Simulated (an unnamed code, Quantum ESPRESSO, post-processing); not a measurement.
# honeycomb SnTe, 2 layers, AA stacking in an electric field, part 5 of 6

Aim: how honeycomb SnTe, 2 layers, AA stacking screens a field along its normal, and what the field does to its bands.

Quantum ESPRESSO 7.5; plane-wave DFT, vdW-DF-cx, GBRV ultrasoft pseudopotentials made under PBE; geometry and cross-check by the unnamed code with PAW datasets.

So far. Step 10 (Bands along a path: field 0.2 V/Å): Upper empty bands that drop with the field can be states of the vacuum, held by the sawtooth; they depend on the cell's width. Step 10 (Bands along a path: field 0.2 V/Å): Along this path the valence top lies between K and Γ and the conduction bottom at K.

## Step 11: SCF with pw.x: field -0.2 V/Å

Contents of f3.in:

```
&control
  prefix = 'f3'
  outdir = './out'
  pseudo_dir = './pseudo'
  calculation = 'scf'
  tprnfor = .true.
  tefield = .true.
  dipfield = .true.
/
&system
  ibrav = 0
  nat = 4
  ntyp = 2
  ecutwfc = 40
  ecutrho = 200
  input_dft = 'vdw-df-cx'
  occupations = 'smearing'
  smearing = 'fd'
  degauss = 0.004
  edir = 3
  emaxpos = 0.97
  eopreg = 0.04
  eamp = -0.00388938
/
&electrons
  conv_thr = 1e-09
  mixing_beta = 0.4
  electron_maxstep = 120
  mixing_mode = 'plain'
  startingpot = 'file'
/
ATOMIC_SPECIES
  Te  127.6000  te_pbe_v1.uspp.F.UPF
  Sn  118.7100  sn_pbe_v1.4.uspp.F.UPF
CELL_PARAMETERS angstrom
  4.15414484861047 -0.00000000000000 0.00000000000000
  -2.07707242430523 3.59759496989693 -0.00000000000000
  0.00000000000000 -0.00000000000000 23.68000000000000
ATOMIC_POSITIONS crystal
  Te  0.666666666667 0.333333333333 0.363209896189
  Sn  0.333333333333 0.666666666667 0.434805347444
  Te  0.666666666667 0.333333333333 0.565000387581
  Sn  0.333333333333 0.666666666667 0.636984368787
K_POINTS automatic
  6 6 1 0 0 0
```

On the command line:

```bash
cp -r out/f0.save out/f3.save
OMP_NUM_THREADS=1 mpirun -n 4 pw.x -nk 2 -in f3.in > f3.out
```

The log of the run:

```text
[banner, memory and clock lines left out]
Program PWSCF v.7.5 starts
[...]
number of electrons       =        40.00
     number of Kohn-Sham states=           24
     kinetic-energy cutoff     =      40.0000  Ry
     charge density cutoff     =     200.0000  Ry
[...]
number of k points=    20  Fermi-Dirac smearing, width (Ry)=  0.0040
[...]
Dense  grid:   114255 G-vectors     FFT dimensions: (  36,  36, 216)
[...]
The initial density is read from file :
[...]
negative rho (up, down):  5.463E-05 0.000E+00
[...]
Starting wfcs are   26 randomized atomic wfcs
[...]
negative rho (up, down):  4.714E-05 0.000E+00
[...]
estimated scf accuracy    <       0.27727951 Ry
[...]
negative rho (up, down):  3.100E-05 0.000E+00
[...]
estimated scf accuracy    <      16.38270918 Ry
[...]
negative rho (up, down):  3.300E-05 0.000E+00
[...]
estimated scf accuracy    <       0.02014367 Ry
[...]
negative rho (up, down):  3.362E-05 0.000E+00
[...]
estimated scf accuracy    <       0.00400197 Ry
[...]
negative rho (up, down):  3.498E-05 0.000E+00
[...]
estimated scf accuracy    <       0.00233175 Ry
[...]
negative rho (up, down):  3.851E-05 0.000E+00
[...]
estimated scf accuracy    <       0.00153161 Ry
[...]
negative rho (up, down):  4.131E-05 0.000E+00
[...]
estimated scf accuracy    <       0.00045162 Ry
[...]
negative rho (up, down):  4.464E-05 0.000E+00
[...]
estimated scf accuracy    <       0.00018009 Ry
[...]
negative rho (up, down):  5.130E-05 0.000E+00
[...]
estimated scf accuracy    <       0.00005381 Ry
[...]
negative rho (up, down):  5.270E-05 0.000E+00
[...]
estimated scf accuracy    <       0.00000177 Ry
[...]
negative rho (up, down):  5.242E-05 0.000E+00
[...]
estimated scf accuracy    <       0.00000058 Ry
[...]
negative rho (up, down):  5.245E-05 0.000E+00
[...]
estimated scf accuracy    <       0.00000002 Ry
[...]
negative rho (up, down):  5.250E-05 0.000E+00
[...]
estimated scf accuracy    <       0.00000001 Ry
[...]
negative rho (up, down):  5.251E-05 0.000E+00
[...]
estimated scf accuracy    <          3.3E-09 Ry
[...]
negative rho (up, down):  5.249E-05 0.000E+00
[...]
Computed dipole along edir(3) :
        Dipole               -0.1091 Ry au,         -0.2773 Debye
        Dipole field         -0.0006 Ry au,
        E field amplitude [Ha a.u.]: -3.8894E-03
        Potential amp.       -0.2848 Ry
        Total length         42.9588 bohr
[...]
the Fermi energy is    -0.0772 ev
!    total energy              =    -371.05930064 Ry
     estimated scf accuracy    <          5.2E-10 Ry
     smearing contrib. (-TS)   =      -0.00004220 Ry
     internal energy E=F+TS    =    -371.05925845 Ry
[...]
one-electron contribution =   -1260.63256309 Ry
     hartree contribution      =     642.42779816 Ry
     xc contribution           =    -114.18812187 Ry
     ewald contribution        =     361.33441447 Ry
     electric field correction =      -0.00078611 Ry
     convergence has been achieved in  15 iterations
     negative rho (up, down):  5.249E-05 0.000E+00
[...]
Total force =     0.007752     Total SCF correction =     0.000093
[...]
```

Numbers from this step:

```
free energy                          : -5048.5190 eV
energy at zero smearing              : -5048.5187 eV
Fermi energy                         : -0.0772 eV
dipole along the normal              : -0.05773 e·Å
valence top, on the run's zero       : -0.4099 eV
conduction bottom, on the run's zero : 0.2089 eV
gap by band count                    : 0.6187 eV
```

The dipole goes from 0.0918 to -0.0577 e Å, 0.7475 e Å per V/Å.

## Step 12: Potential by pp.x

Contents of f3.pot.in:

```
&inputpp
  prefix = 'f3'
  outdir = './out'
  filplot = 'f3.pot.dat'
  plot_num = 11
/
```

On the command line:

```bash
OMP_NUM_THREADS=1 mpirun -n 4 pp.x -in f3.pot.in > f3.pot.out
```

Numbers from this step:

| Item | Value |
| --- | --- |
| slope of the potential above | -0.1995 eV/Å |
| upper vacuum line continued to the top atoms, over the valence top | 4.448 eV |
| slope of the potential below | -0.2001 eV/Å |
| lower vacuum line continued to the bottom atoms, over the valence top | 5.048 eV |

The slope in the vacuum is -0.200 eV/Å for an applied -0.20 V/Å, as it should be.

Each curve counts from the valence top of its own run.

The potential energy (potential at 0 V/Å) oscillates, so the rows of the table below give means over windows of 2 Å about each position, cut where the curve ends. Its maxima inside the range that stand out by 2 % of the span (Å: eV): 8.6: 17.1, 11.8: 3.36, 13.4: 16.5. Its minima: 7.7: 2.29, 10.3: -8.92, 12.5: 1.73, 15.0: -9.51.

The runs together. Potential energy against z; means over each step:

```csv
z (Å),potential at 0 V/Å (eV),potential at 0.1 V/Å (eV),potential at 0.2 V/Å (eV),potential at -0.2 V/Å (eV)
0,5.27,4.63,3.99,6.55
2,5.30,4.77,4.24,6.37
4,5.30,4.97,4.64,5.97
6,5.18,5.04,4.91,5.46
8,8.75,8.73,8.71,8.79
10,-3.91,-3.92,-3.93,-3.90
12,3.11,3.12,3.13,3.08
14,3.82,3.85,3.88,3.77
16,-1.47,-1.43,-1.38,-1.55
18,4.11,4.28,4.46,3.78
20,4.19,4.55,4.92,3.47
22,4.19,4.75,5.32,3.07
```

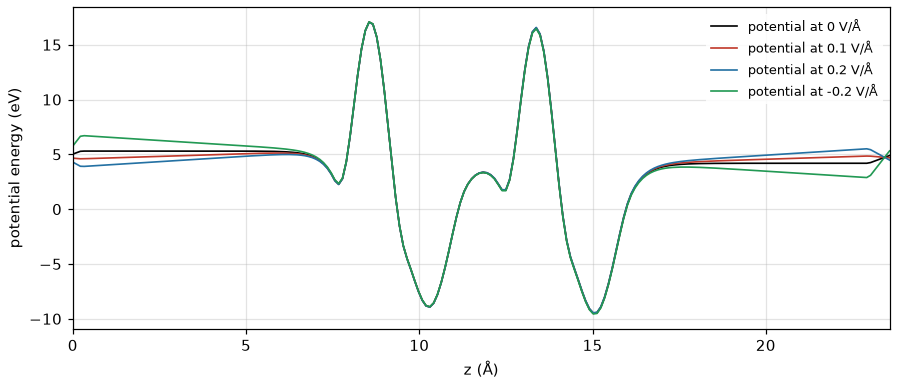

Potential energy, plotted against z.

## Step 13: Bands along a path: field -0.2 V/Å

Contents of f3.bands.in:

```
&control
  prefix = 'f3.bands'
  outdir = './out'
  pseudo_dir = './pseudo'
  calculation = 'bands'
  tefield = .true.
  dipfield = .true.
/
&system
  ibrav = 0
  nat = 4
  ntyp = 2
  ecutwfc = 40
  ecutrho = 200
  input_dft = 'vdw-df-cx'
  occupations = 'smearing'
  smearing = 'fd'
  degauss = 0.004
  edir = 3
  emaxpos = 0.97
  eopreg = 0.04
  eamp = -0.00388938
  nbnd = 26
/
&electrons
  conv_thr = 1e-07
  mixing_beta = 0.4
  electron_maxstep = 120
  mixing_mode = 'local-TF'
/
ATOMIC_SPECIES
  Te  127.6000  te_pbe_v1.uspp.F.UPF
  Sn  118.7100  sn_pbe_v1.4.uspp.F.UPF
CELL_PARAMETERS angstrom
  4.15414484861047 -0.00000000000000 0.00000000000000
  -2.07707242430523 3.59759496989693 -0.00000000000000
  0.00000000000000 -0.00000000000000 23.68000000000000
ATOMIC_POSITIONS crystal
  Te  0.666666666667 0.333333333333 0.363209896189
  Sn  0.333333333333 0.666666666667 0.434805347444
  Te  0.666666666667 0.333333333333 0.565000387581
  Sn  0.333333333333 0.666666666667 0.636984368787
K_POINTS crystal_b
4
  0.0000000000 0.0000000000 0.0000000000 14
  0.5000000000 0.0000000000 0.0000000000 14
  0.3333333333 0.3333333333 0.0000000000 14
  0.0000000000 0.0000000000 0.0000000000 1
```

On the command line:

```bash
cp -r out/f3.save out/f3.bands.save
cp out/f3.xml out/f3.bands.xml
OMP_NUM_THREADS=1 mpirun -n 4 pw.x -nk 4 -in f3.bands.in > f3.bands.out
```

The log of the run:

```text
[banner, memory and clock lines left out]
Program PWSCF v.7.5 starts
[citation notice left out]

[...]
bravais-lattice index     =            0
     lattice parameter (alat)  =       7.8502  a.u.
     unit-cell volume          =    2388.2083 (a.u.)^3
     number of atoms/cell      =            4
     number of atomic types    =            2
     number of electrons       =        40.00
     number of Kohn-Sham states=           26
     kinetic-energy cutoff     =      40.0000  Ry
     charge density cutoff     =     200.0000  Ry
     Exchange-correlation= VDW-DF-CX
                           (   1   4  27   0   1   0   0)

[...]
PseudoPot. # 1 for Te read from file:
     ./pseudo/te_pbe_v1.uspp.F.UPF
     Pseudo is Ultrasoft + core correction, Zval =  6.0
     Generated by new atomic code, or converted to UPF format
     Using radial grid of  891 points,  5 beta functions with:
                l(1) =   0
                l(2) =   0
                l(3) =   1
                l(4) =   1
                l(5) =   2
     Q(r) pseudized with  6 coefficients,  rinner =    1.800   1.800   1.800
                                                       1.800   1.800

     PseudoPot. # 2 for Sn read from file:
     ./pseudo/sn_pbe_v1.4.uspp.F.UPF
     Pseudo is Ultrasoft + core correction, Zval = 14.0
     Generated by new atomic code, or converted to UPF format
     Using radial grid of  891 points,  6 beta functions with:
                l(1) =   0
                l(2) =   0
                l(3) =   1
                l(4) =   1
                l(5) =   2
                l(6) =   2
     Q(r) pseudized with  8 coefficients,  rinner =    1.350   1.350   1.350
                                                       1.350   1.350

     atomic species   valence    mass     pseudopotential
     Te                6.00   127.60000     Te( 1.00)
     Sn               14.00   118.71000     Sn( 1.00)

     No symmetry found

[...]
number of k points=    43  Fermi-Dirac smearing, width (Ry)=  0.0040
[...]
Dense  grid:   114255 G-vectors     FFT dimensions: (  36,  36, 216)

     Smooth grid:    81637 G-vectors     FFT dimensions: (  32,  32, 192)

     The potential is recalculated from file :
     ./out/f3.bands.save/charge-density

     negative rho (up, down):  5.249E-05 0.000E+00

     %%%%%%%%%%%%%%%%%%%%%%%%%%%%%%%%%%%%%%%%%%%%%%%%%%%%%%%%%%%%%%%%%%%%%%%%
     %                                                                      %
     % You are using vdW-DF, which was implemented by the Thonhauser group. %
     % possible and the two reviews that describe the various versions:     %
     %                                                                      %
     %                                                                      %
     % If you are calculating stress with vdW-DF, please also cite:         %
     %                                                                      %
     %                                                                      %
     %%%%%%%%%%%%%%%%%%%%%%%%%%%%%%%%%%%%%%%%%%%%%%%%%%%%%%%%%%%%%%%%%%%%%%%%

     %%%%%%%%%%%%%%%%%%%%%%%%%%%%%%%%%%%%%%%%%%%%%%%%%%%%%%%%%%%%%%%%%%%%%%%%
     %                                                                      %
     %  vdW-DF NEWS:                                                        %
     %                                                                      %
     %  * vdW-DF3 is now available. DOI: 10.1021/acs.jctc.0c00471           %
     %    use with input_dft = 'vdW-DF3-opt1' or 'vdW-DF3-opt2'             %
     %                                                                      %
     %  * Unscreened and range-separated hybrid vdW-DF-cx functionals       %
     %    DOI: 10.1063/1.4986522 and 10.1088/1361-648X/ac2ad2               %
     %    use with input_dft = 'vdW-DF-cx0'    and 'vdW-DF-ahcx'            %
     %  * Unscreened and range-separated hybrid vdW-DF2-b86r functionals    %
     %    DOI: 10.1063/1.4986522 and DOI: 10.1103/PhysRevX.12.041003        %
     %    use with input_dft = 'vdW-DF2-br0' and 'vdW-DF2-ahbr'             %
     %                                                                      %
     %%%%%%%%%%%%%%%%%%%%%%%%%%%%%%%%%%%%%%%%%%%%%%%%%%%%%%%%%%%%%%%%%%%%%%%%

     Adding external electric field

     Computed dipole along edir(3) :
        Dipole               -0.1091 Ry au,         -0.2773 Debye
        Dipole field         -0.0006 Ry au,

        E field amplitude [Ha a.u.]: -3.8894E-03
        Potential amp.       -0.2848 Ry
        Total length         42.9588 bohr

     Starting wfcs are   26 randomized atomic wfcs

     Band Structure Calculation
     Davidson diagonalization with overlap

     ethr =  2.50E-10,  avg # of iterations = 51.6

     End of band structure calculation

          k = 0.0000 0.0000 0.0000 ( 10141 PWs)   bands (ev):

   -21.9755 -21.9755 -21.9202 -21.9202 -21.9070 -21.3222 -21.3222 -21.2731
   -21.2731 -21.2622 -12.6316 -11.8951  -7.2828  -6.1880  -2.1286  -1.4223
    -1.4223  -0.6960  -0.6960  -0.5193   0.7495   2.1135   2.2964   2.2964
     2.4606   2.9199

          k = 0.0357 0.0206 0.0000 ( 10153 PWs)   bands (ev):

   -21.9756 -21.9753 -21.9204 -21.9203 -21.9069 -21.3223 -21.3219 -21.2733
   -21.2731 -21.2621 -12.6208 -11.8843  -7.2769  -6.1888  -2.1384  -1.5215
    -1.4448  -0.8544  -0.7184  -0.4435   0.8384   2.0919   2.3153   2.3397
     2.4812   2.8746

[...]
```

Read from the output:

* valence top, on the run's zero: -0.3189 eV
* conduction bottom, on the run's zero: 0.2091 eV
* gap by band count: 0.5279 eV

Band numbers count within the set of bands kept for display. The electronic bands at the labelled points (eV, zero at the highest filled level of the SCF mesh; v1 is the highest filled band, c1 the lowest empty one):

```
point     v4     v3     v2     v1    c1    c2    c3    c4
    Γ  -1.01  -0.29  -0.29  -0.11  1.16  2.52  2.71  2.71
    M  -2.24  -2.23  -1.50  -1.20  0.92  1.57  2.18  2.80
    K  -3.05  -2.33  -1.88  -1.09  0.62  1.93  2.29  2.94
    Γ  -1.01  -0.29  -0.29  -0.11  1.16  2.52  2.71  2.71
```

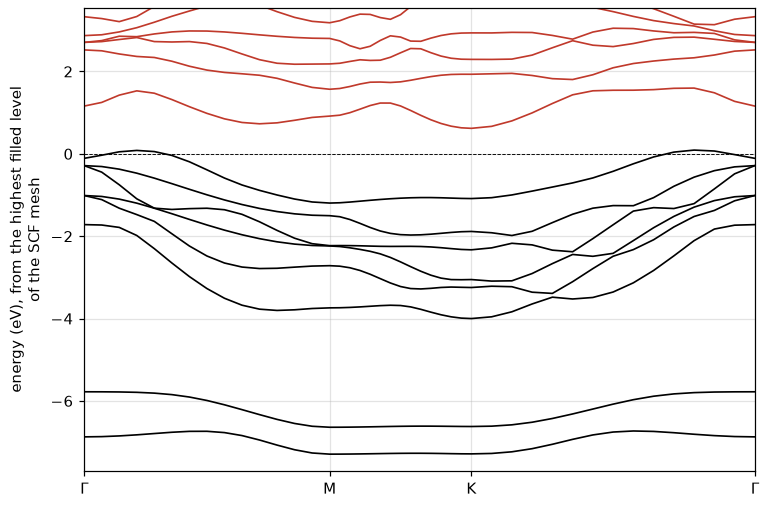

Electronic bands along the path; lines of filled and empty bands in two colours.

Upper empty bands that drop with the field can be states of the vacuum, held by the sawtooth; they depend on the cell's width.

Along this path the valence top lies between K and Γ and the conduction bottom at K.

## Step 14: Density by pp.x

The density shows how far the electrons spill into the vacuum.

Contents of f0.rho.in:

```
&inputpp
  prefix = 'f0'
  outdir = './out'
  filplot = 'f0.rho.dat'
  plot_num = 0
/
```

On the command line:

```bash
OMP_NUM_THREADS=1 mpirun -n 4 pp.x -in f0.rho.in > f0.rho.out
```

The log of the run:

```text
[banner, memory and clock lines left out]
Program POST-PROC v.7.5 starts

          URL

     ./out/f0.save/

     IMPORTANT: XC functional enforced from input :
     Exchange-correlation= VDW-DF-CX
                           (   1   4  27   0   1   0   0)
     Any further DFT definition will be discarded
     Please, verify this is what you really want

     negative rho (up, down):  5.463E-05 0.000E+00

     %%%%%%%%%%%%%%%%%%%%%%%%%%%%%%%%%%%%%%%%%%%%%%%%%%%%%%%%%%%%%%%%%%%%%%%%
     %                                                                      %
     % You are using vdW-DF, which was implemented by the Thonhauser group. %
     % possible and the two reviews that describe the various versions:     %
     %                                                                      %
     %                                                                      %
     % If you are calculating stress with vdW-DF, please also cite:         %
     %                                                                      %
     %                                                                      %
     %%%%%%%%%%%%%%%%%%%%%%%%%%%%%%%%%%%%%%%%%%%%%%%%%%%%%%%%%%%%%%%%%%%%%%%%

     %%%%%%%%%%%%%%%%%%%%%%%%%%%%%%%%%%%%%%%%%%%%%%%%%%%%%%%%%%%%%%%%%%%%%%%%
     %                                                                      %
     %  vdW-DF NEWS:                                                        %
     %                                                                      %
     %  * vdW-DF3 is now available. DOI: 10.1021/acs.jctc.0c00471           %
     %    use with input_dft = 'vdW-DF3-opt1' or 'vdW-DF3-opt2'             %
     %                                                                      %
     %  * Unscreened and range-separated hybrid vdW-DF-cx functionals       %
     %    DOI: 10.1063/1.4986522 and 10.1088/1361-648X/ac2ad2               %
     %    use with input_dft = 'vdW-DF-cx0'    and 'vdW-DF-ahcx'            %
     %  * Unscreened and range-separated hybrid vdW-DF2-b86r functionals    %
     %    DOI: 10.1063/1.4986522 and DOI: 10.1103/PhysRevX.12.041003        %
     %    use with input_dft = 'vdW-DF2-br0' and 'vdW-DF2-ahbr'             %
     %                                                                      %
     %%%%%%%%%%%%%%%%%%%%%%%%%%%%%%%%%%%%%%%%%%%%%%%%%%%%%%%%%%%%%%%%%%%%%%%%

     Adding external electric field

     Computed dipole along edir(3) :
        Dipole                0.1734 Ry au,          0.4408 Debye
        Dipole field          0.0009 Ry au,

        Potential amp.       -0.0784 Ry
        Total length         42.9588 bohr

     Calling punch_plot, plot_num =   0
     Writing data to file  f0.rho.dat
     Message from routine chdens:
     namelist plot not found or invalid, exiting

Note: The following floating-point exceptions are signalling: IEEE_UNDERFLOW_FLAG
Note: The following floating-point exceptions are signalling: IEEE_UNDERFLOW_FLAG
Note: The following floating-point exceptions are signalling: IEEE_UNDERFLOW_FLAG
Note: The following floating-point exceptions are signalling: IEEE_UNDERFLOW_FLAG
```

This step gave:

| Property | Result |
| --- | --- |
| electrons by integration | 40.00 e |

Mean over planes. The valence density, planar mean by z:

```
z (Å)  valence density, planar mean (e/Å³)
  2.5                                    0
  5.0                               1.3e-4
  7.5                               0.0830
 10.0                                0.690
 12.5                                0.131
 15.0                                0.832
 17.5                              0.00322
 20.0                               1.0e-5
```

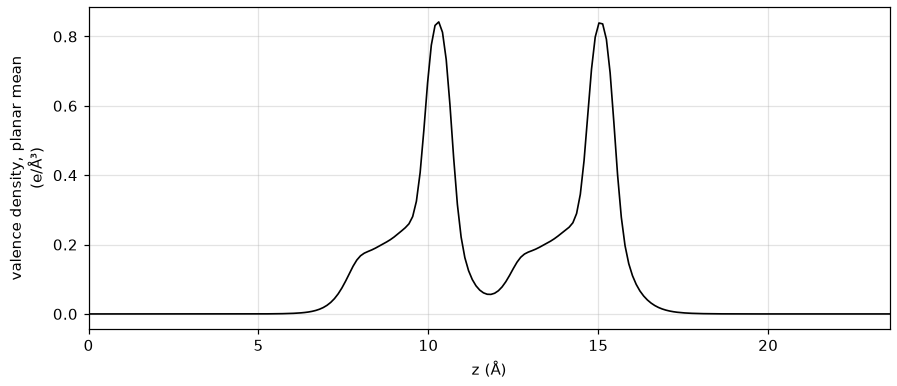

Valence density, planar mean against z.

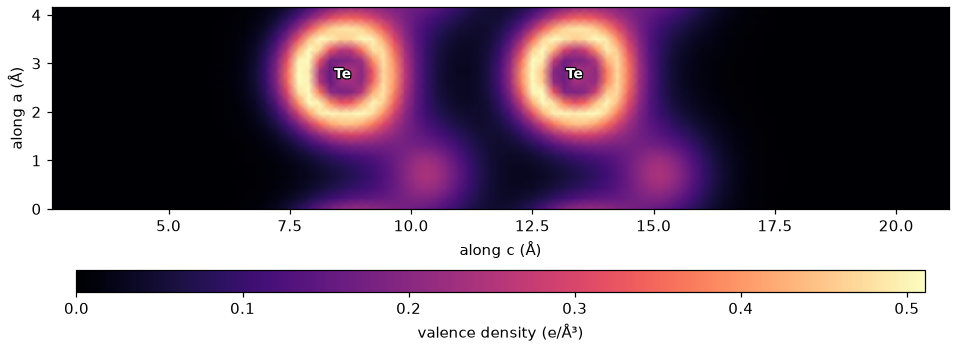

Valence density in the ca plane at fractional y = 0.333, with atoms of Te within 0.2 Å of it. It is the smooth field of the valence electrons, not physical close to the nuclei. The far vacuum is left out of the map.

The density integrates to 40.000 electrons, as the 40 of the input ask.

## Step 15: Density by pp.x

Contents of f2.rho.in:

```
&inputpp
  prefix = 'f2'
  outdir = './out'
  filplot = 'f2.rho.dat'
  plot_num = 0
/
```

On the command line:

```bash
OMP_NUM_THREADS=1 mpirun -n 4 pp.x -in f2.rho.in > f2.rho.out
```

## Step 16: Charge moved by a field of 0.2 V/Å

This step gave:

```
largest charge moved across a plane : 0.001147 e/Å²
dipole step                         : -1.801 eV
```

The planar mean by z:

```csv
z (Å),planar mean (e/Å³)
0.0,0
2.5,2.2e-7
5.0,2.8e-5
7.5,6.3e-4
10.0,-1.4e-4
12.5,1.9e-4
15.0,-7.4e-5
17.5,-2.0e-4
20.0,-3.5e-6
22.5,-1.9e-8
```

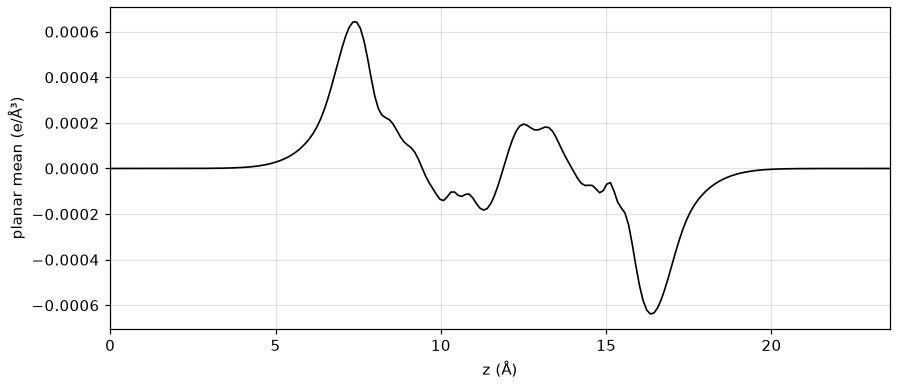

Planar mean against z.

Table of running integral, electrons below z by z:

```csv
z (Å),"running integral, electrons below z (e/Å²)"
2,4.4e-8
3,3.3e-7
4,2.5e-6
5,1.7e-5
6,8.8e-5
7,4.0e-4
8,9.4e-4
9,0.00112
10,0.00110
11,9.8e-4
12,8.7e-4
13,0.00104
14,0.00114
15,0.00107
16,8.3e-4
17,2.7e-4
18,6.1e-5
19,1.1e-5
20,1.5e-6
21,1.9e-7
22,2.2e-8
```

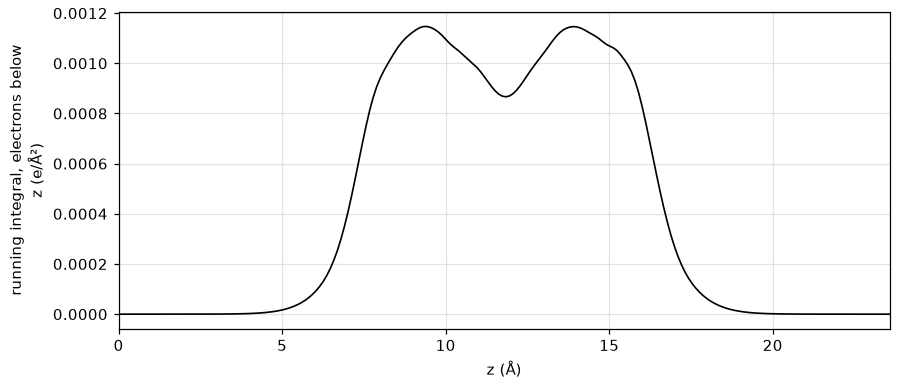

Running integral, electrons below z, plotted against z.

[end of part 5 of 6]

[Logs are printed without paths, hosts, clocks, repeated set-up lines and the standing remarks that a program may print on its own settings, such as how far it seeks lower states.]

[Hosts, paths, dates, database ids (printed as entryN), source tags and the programs' standing remarks are cut or masked in the printed files.]

[Maps of the electrostatic potential energy from the unnamed code leave out the sawtooth potential of an applied field or a dipole correction, so their vacuum need not be flat; planar profiles and work functions include it.]
